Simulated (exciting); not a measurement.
```
Ta
1.0
     3.30256    0.00000    0.00000
     0.00000    3.30256    0.00000
     0.00000    0.00000    3.30256
Ta
2
Direct
  0.00000 0.00000 0.00000
  0.50000 0.50000 0.50000
```

Space group Im-3m.

All numbers below come from exciting, Kohn-Sham DFT of a periodic cell, PBE, all-electron LAPW+lo, shipped species files.

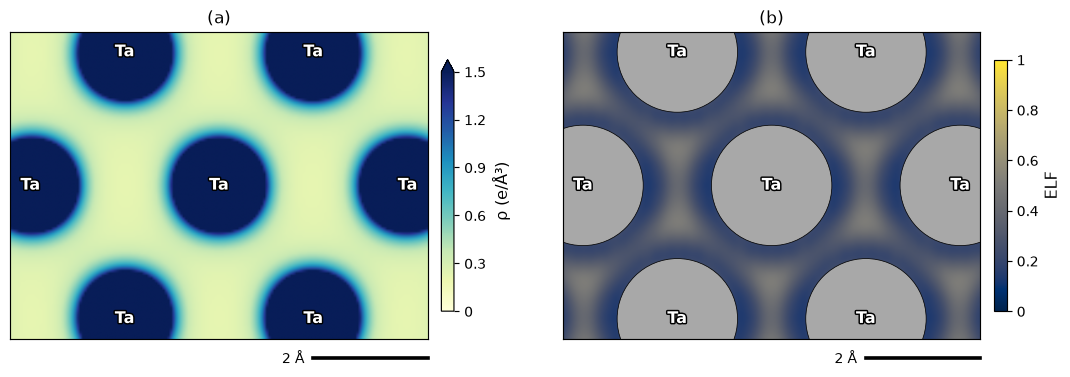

Ta. (a) electron density; (b) ELF on the (011) plane of the conventional cell. Grey discs cover the atomic cores in the ELF map.

The calculation treats all electrons.

Interpret the plot.

The section cuts through Ta sites.
Ta–Ta (2.86 Å): ρ is about 0.31 e/Å³ halfway; the ELF is about 0.30 at the midpoint; no shared electron pair shows on this line.
Between the atoms the lowest density in this plane is 0.22 e/Å³.

Time and hardware: the PBE single point behind this took 47 s of wall time on one thread of Arm Neoverse V1. Command: `OMP_NUM_THREADS=1 exciting_smp`. The host was shared with other jobs.
